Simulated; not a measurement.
LaHg2: field-gradient calculation

LaHg2 (3 atoms in the cell), computed with DFT, LDA, PAW with the program's default frozen-core files, scalar-relativistic, no spin polarisation.

The structure derives from an entry of the Crystallography Open Database. It belongs to a series of runs on one base structure; here: equal xy, yz and zx shear strains of -2 %, PAW files. Figures and captions count atoms from 1; the log counts them from 0 in places.

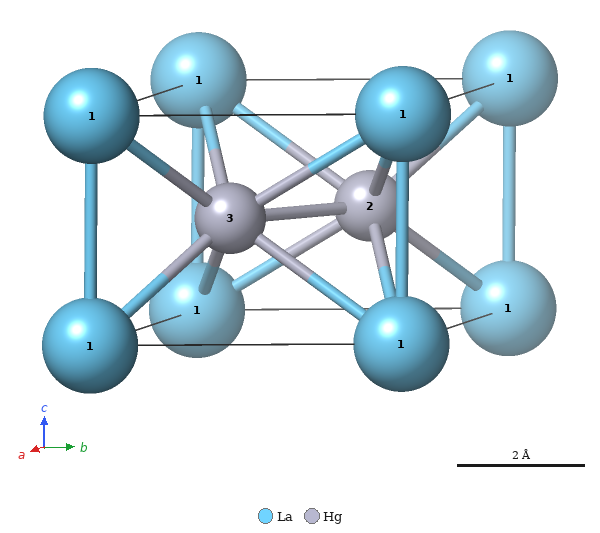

**Figure 1.** The structure as given in the input (ball-and-stick view of the cell of the calculation, seen slightly off an axis; atoms are numbered from 1 in the order of the input). An atom can appear more than once, as a periodic image.

Key numbers:

```tsv
quantity	value
outcome	converged
space group (tolerance 0.01 Å)	P-1 (2)
electrons treated	51
free energy	−33122.8481 eV
Fermi energy	14.551 eV
pressure	−2.93 GPa
field gradient V_zz (10²¹ V/m²)	La 7.02, Hg 27.84, Hg 27.84
largest force (length of the vector)	0.042 eV/Å
hardware	1 thread of Intel Xeon (Sapphire Rapids), 64 GiB of memory available, shared host
wall time	46 s
peak memory	0.81 GiB
```

Remarks:

Warnings of the run: the field gradients leave out spin–orbit coupling. Spin–orbit coupling is left out, which matters for Hg.

Input file:
```yaml
crystal:
  lattice:
    - [4.9579982887, -0.0495799829, -0.0495799829]
    - [-2.5219366691, 4.3185424614, -0.0181475333]
    - [-0.0364, -0.0364, 3.64]
  atoms:
    - { symbol: La, position: [0.0, 0.0, 0.0] }
    - { symbol: Hg, position: [0.3333333333, 0.6666666667, 0.5] }
    - { symbol: Hg, position: [0.6666666667, 0.3333333333, 0.5] }
kpoints:
  mp_grid: { grid: [8, 8, 9] }
scf:
  occupations: { method: fermi_dirac, width: 0.08 }
hamiltonian:
  xc: lda
  pseudopotentials: { kind: paw }
output:
  forces: true
  stress: true
  eigenvalues: true
  efg: { contact_densities: true }
  write_density: true
  write_potential: true
  elf: true
  volumetric_format: npy
```

Command:
```bash
dft run input.yaml --threads 1 --pin off --max-ram 4096MiB --backend cpu --events-out ev --progress --plain --runs-dir out
```

What the program printed:
```
La, Hg: output.efg is read without spin–orbit coupling, which moves field gradients at and beside such atoms by some per cent and up to a factor of two; PAW files take it under magnetization.noncollinear and magnetization.spin_orbit
Engine: dft, x86_64-unknown-linux-gnu
Pseudopotentials: kind: paw
Pseudopotential: La, paw, valence charge 11, recommended cutoff 420 eV (normal), La.paw
Pseudopotential: Hg, paw, valence charge 20, recommended cutoff 420 eV (normal), Hg.paw
Functional definition: SPW92
  exchange = slater_x
  correlation = pw_c
Crystal: 3 atoms, lattice volume = 77.466 Å³
Basis set: ecut = 420 eV, 1519 PW (Γ)
Bands: 31, of which v1, the nominal top of the filled ones, is band 26 counted from 1 (25 counted from 0)
Symmetry: 2 space group operations
Space group: P-1 (ITA 2), of the structure as read, at distance tolerance 4.3e-5 Å
k-points: 290 of 576
Non-local potential: La, projectors of the file, l = 0: 3, l = 1: 2, l = 2: 2, l = 3: 3
Non-local potential: Hg, projectors of the file, l = 0: 3, l = 1: 2, l = 2: 2, l = 3: 1
PAW form: soft (Blöchl's): semilocal exchange-correlation on the pseudo side does not see the compensation charge
PAW frozen core: La, regenerated for the run's functional, and the local potential with it (the file was generated under x = pbe(κ = 0.804, μ = 0.2195149727645171), c = pbe(β = 0.06672455060314922))
PAW frozen core: Hg, regenerated for the run's functional, and the local potential with it (the file was generated under x = pbe(κ = 0.804, μ = 0.2195149727645171), c = pbe(β = 0.06672455060314922))
PAW one-centre angular grid: La, 590 points (default); XC on 64 Gauss nodes
PAW one-centre angular grid: Hg, 590 points (default); XC on 64 Gauss nodes
Initial density: superposition of atomic densities (neutral atoms: chi_scale 0, normalization atom), corrected by the library's trained network
Initial wavefunctions: pseudopotential atomic-orbital guess
Functional: x = slater, c = lda
SCF iter   1: F=—  HF=-33122.857305 eV  |F-HF|=—  |Δ(HF+E_count)|=         —  Δρ=6.75e-3  dr2=3.06e-2  ethr=1.77e-3  ⟨swp⟩=4.7  Hψ=29948  notcnv=0
preconditioner: auto → Kerker (q_TF=auto, 2.545 Å⁻¹)  [metal: Δε(μ)=0.010 eV  Ē_g=9.345 eV  σ=0.080 eV  W_gap=0.03  n_scr=24 (ndim 8)  ℏωp=24.2 eV  f_vac=0.000  D(μ)=2.53/eV (n_scr^D=20)]
SCF iter   2: F=—  HF=-33122.851462 eV  |F-HF|=—  |Δ(HF+E_count)|=   5.84e-3  Δρ=3.56e-3  dr2=1.09e-2  ethr=6.00e-5  ⟨swp⟩=2.1  Hψ=19620  notcnv=0
SCF iter   3: F=—  HF=-33122.848221 eV  |F-HF|=—  |Δ(HF+E_count)|=   3.24e-3  Δρ=4.49e-4  dr2=3.37e-4  ethr=2.13e-5  ⟨swp⟩=2.2  Hψ=12897  notcnv=0
SCF iter   4: F=—  HF=-33122.848118 eV  |F-HF|=—  |Δ(HF+E_count)|=   1.03e-4  Δρ=1.69e-4  dr2=3.35e-5  ethr=6.62e-7  ⟨swp⟩=2.0  Hψ=14689  notcnv=0
SCF iter   5: F=—  HF=-33122.848113 eV  |F-HF|=—  |Δ(HF+E_count)|=   4.54e-6  Δρ=3.83e-5  dr2=1.49e-6  ethr=6.57e-8  ⟨swp⟩=2.2  Hψ=13271  notcnv=0
SCF iter   6: F=-33122.848113 eV  HF=-33122.848113 eV  |F-HF|=3.13e-8  |Δ(HF+E_count)|=   2.19e-7  Δρ=1.16e-5  dr2=9.08e-8  ethr=1.96e-10  ⟨swp⟩=9.6  Hψ=72466  notcnv=0
SCF 1 converged in 6 iterations: F = -33122.848113 eV  dr2 = 9.08e-8
  greatest PAW one-centre occupation: 1.000 electrons in one spin orbital (limit 2), on the Hg atom at site 2 (counted from 0), in its partial waves of l = 0
```

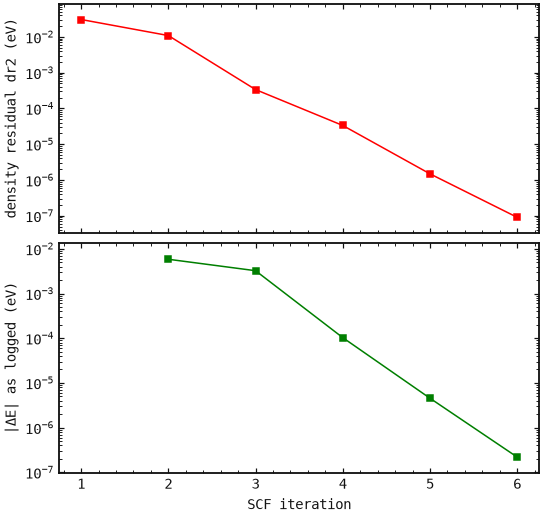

**Figure 2.** Convergence of the self-consistent field: density residual dr2 and size of the energy change against the SCF iteration. The residual falls at every step.

```
SCF converged after 6 iterations
Free energy (F): -33122.848113 eV
Harris-Foulkes:  -33122.848113 eV  (|F-HF|=3.13e-8)
Internal energy: -33122.795281 eV  (E = F + TS)
E sigma→0 (E₀):  -33122.821697 eV
Entropy (-TS):   -0.052832 eV (-17.611 meV/atom)
Fermi energy:    14.551061 eV
--- Per-component energies (eV) ---
  E_band       = -821.223613
  E_kinetic    = 1401.084563
  E_local      = -6055.065682  (includes V_loc(G=0)·N_el)
  E_nonlocal   = 255.866897
  E_hartree    = 2605.183929
  E_xc         = -578.600712
  E_vxc        = -674.456516  (∫ρ·V_xc dr)
  E_paw        = -24551.984957  (= ΣΔE_a)
  E_vpaw       = -959.009584  (= ΣTr[D̂ρ^β])
  E_aug_tail   = 0.001696  (compensation charges beyond the density's cutoff)
  E_ewald      = -6200.755917
  E_core_change = 1.474902  (= ΣΔE_core)
  E_smearing   = -0.052832  (= −TS)
  E_closure    = 0.000000  (closes the sum)
  Σ components = -33122.848113   (vs F -33122.848113, Δ=0.00e0)
--- Forces (eV/Å), atoms counted from 1 ---
  atom   1  La     0.00000000     0.00000000     0.00000000
  atom   2  Hg     0.04157354     0.00228282    -0.00570503
  atom   3  Hg    -0.04157354    -0.00228282     0.00570503
  max |Σ_I F_I| component: 0.00e0 eV/Å
--- Stress (GPa, compression-positive) ---
       -2.617141       0.779741       0.415758
        0.779741      -2.656422       0.414273
        0.415758       0.414273      -3.527720
  P = ⅓ Tr σ = -2.9338 GPa (-29.338 kbar)
--- PAW observables at the nuclei: V_zz in 10²¹ V/m², potentials from the cell's mean, atoms counted from 1 ---
  atom   1  La V_zz =    +7.016353   η = 0.1362   by run symmetry: allowed
            electrostatic potential = -9880.338945 V   contact ρ = 2238442.583111 e/Å³
  atom   2  Hg V_zz =   +27.839676   η = 0.0629   by run symmetry: allowed
            electrostatic potential = -16795.495413 V   contact ρ = 14075627.772866 e/Å³
  atom   3  Hg V_zz =   +27.839676   η = 0.0629   by run symmetry: allowed
            electrostatic potential = -16795.495413 V   contact ρ = 14075627.772866 e/Å³
--- Band table (eV; the first three rows and the last of 290) ---
  k-point 0: bands = ["-101.0408", "-101.0365", "-49.3474", "-49.3371", "-49.3008", "-49.2865", "-49.2811", "-49.2802", "-18.5300", "-2.2019", "-2.2013", "-1.7451", "5.9199", "6.7780", "6.8766", "6.9775", "7.0491", "7.0827", "7.3113", "7.4020", "7.4173", "7.7437", "7.7494", "13.4828", "13.5518", "14.0476", "14.3455", "15.9415", "15.9420", "16.1010", "16.2138"]
  k-point 1: bands = ["-101.0408", "-101.0365", "-49.3474", "-49.3371", "-49.3011", "-49.2868", "-49.2811", "-49.2803", "-18.5192", "-2.1865", "-2.1858", "-1.8805", "6.0154", "6.8720", "6.9329", "6.9603", "7.0047", "7.0504", "7.2754", "7.3769", "7.4833", "7.7436", "7.7540", "13.6703", "13.7369", "14.1391", "14.6146", "15.9141", "15.9278", "15.9849", "16.2166"]
  k-point 2: bands = ["-101.0408", "-101.0365", "-49.3473", "-49.3370", "-49.3019", "-49.2877", "-49.2811", "-49.2804", "-18.4916", "-2.2072", "-2.1460", "-2.1436", "6.2066", "6.8236", "6.8669", "6.9349", "7.0256", "7.1888", "7.2839", "7.4292", "7.6966", "7.7378", "7.7555", "14.1815", "14.2266", "14.4372", "14.7278", "15.5991", "15.8553", "15.8750", "16.2237"]
  k-point 289: bands = ["-101.0395", "-101.0377", "-49.3497", "-49.3201", "-49.2998", "-49.2991", "-49.2921", "-49.2774", "-18.4363", "-2.7016", "-2.1451", "-2.1015", "6.3417", "6.4191", "6.4952", "6.8066", "6.8519", "7.4031", "7.6870", "7.9283", "8.0412", "8.1884", "9.6407", "11.4062", "13.0250", "13.9024", "14.3433", "15.9483", "16.0827", "16.1383", "16.2249"]
```

File rho_z.tsv:
```
# z_ang	rho[e/angstrom^3]
# format = dft-planar-average/11
# lattice	4.957998289	-0.049579983	-0.049579983
# lattice	-2.521936669	4.318542461	-0.018147533
# lattice	-0.036400000	-0.036400000	3.640000000
# sites	3
# site	57	0.000000000	0.000000000	0.000000000
# site	80	-0.046825017	2.844301647	1.791374984
# site	80	2.446486636	1.388260832	1.780897500
0.000000	3.153194e-1
0.145615	3.132322e-1
0.291229	3.068967e-1
0.436844	2.970620e-1
0.582458	2.845193e-1
0.728073	2.785170e-1
0.873687	2.975433e-1
1.019302	3.810215e-1
1.164916	5.699752e-1
1.310531	8.622357e-1
1.456146	1.211268e0
1.601760	1.535117e0
1.747375	1.734323e0
1.892989	1.734323e0
2.038604	1.535117e0
2.184218	1.211268e0
2.329833	8.622357e-1
2.475448	5.699752e-1
2.621062	3.810215e-1
2.766677	2.975433e-1
2.912291	2.785170e-1
3.057906	2.845193e-1
3.203520	2.970620e-1
3.349135	3.068967e-1
3.494749	3.132322e-1
```

File v_z.tsv:
```
# z_ang	v_es[eV]	v_tot[eV]
# format = dft-planar-average/11
# xc	lda
# density_cutoff_ev	1680
# datasets	La=:simpson_from_first_knot:soft:shift=-2456220	Hg=:simpson_from_first_knot:soft:shift=-2330627
# lattice	4.957998289	-0.049579983	-0.049579983
# lattice	-2.521936669	4.318542461	-0.018147533
# lattice	-0.036400000	-0.036400000	3.640000000
# sites	3
# site	57	0.000000000	0.000000000	0.000000000
# site	80	-0.046825017	2.844301647	1.791374984
# site	80	2.446486636	1.388260832	1.780897500
0.000000	8.830640e0	-7.529542e-1
0.145615	8.816596e0	-7.884829e-1
0.291229	8.898900e0	-7.725597e-1
0.436844	9.271285e0	-5.021793e-1
0.582458	9.953732e0	4.916549e-2
0.728073	1.069109e1	5.895737e-1
0.873687	1.086449e1	4.405613e-1
1.019302	9.917217e0	-9.771681e-1
1.164916	8.144837e0	-3.338559e0
1.310531	6.263333e0	-5.866337e0
1.456146	4.742524e0	-7.999854e0
1.601760	3.745909e0	-9.472844e0
1.747375	3.265419e0	-1.021171e1
1.892989	3.265419e0	-1.021171e1
2.038604	3.745909e0	-9.472844e0
2.184218	4.742524e0	-7.999854e0
2.329833	6.263333e0	-5.866337e0
2.475448	8.144837e0	-3.338559e0
2.621062	9.917217e0	-9.771681e-1
2.766677	1.086449e1	4.405613e-1
2.912291	1.069109e1	5.895737e-1
3.057906	9.953732e0	4.916549e-2
3.203520	9.271285e0	-5.021793e-1
3.349135	8.898900e0	-7.725597e-1
3.494749	8.816596e0	-7.884829e-1
```

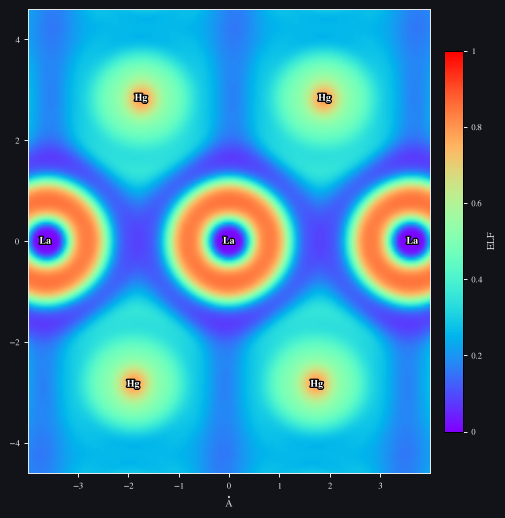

**Figure 3.** Electron localisation function on the (011̄) plane of the conventional cell. Atoms in the plane: La and Hg. La–Hg (3.33 Å): the ELF is about 0.15 at the midpoint; no localised pair between them. La–La (3.64 Å): the ELF is about 0.10 at the midpoint; no localised pair between them. La–Hg (3.41 Å): the ELF is about 0.15 at the midpoint; no localised pair between them. The strong features right at La and Hg lie inside the PAW spheres (semicore, d or f shells) and say nothing about bonding. In a PAW calculation such maps are meaningful between the atoms, not at the nuclei.
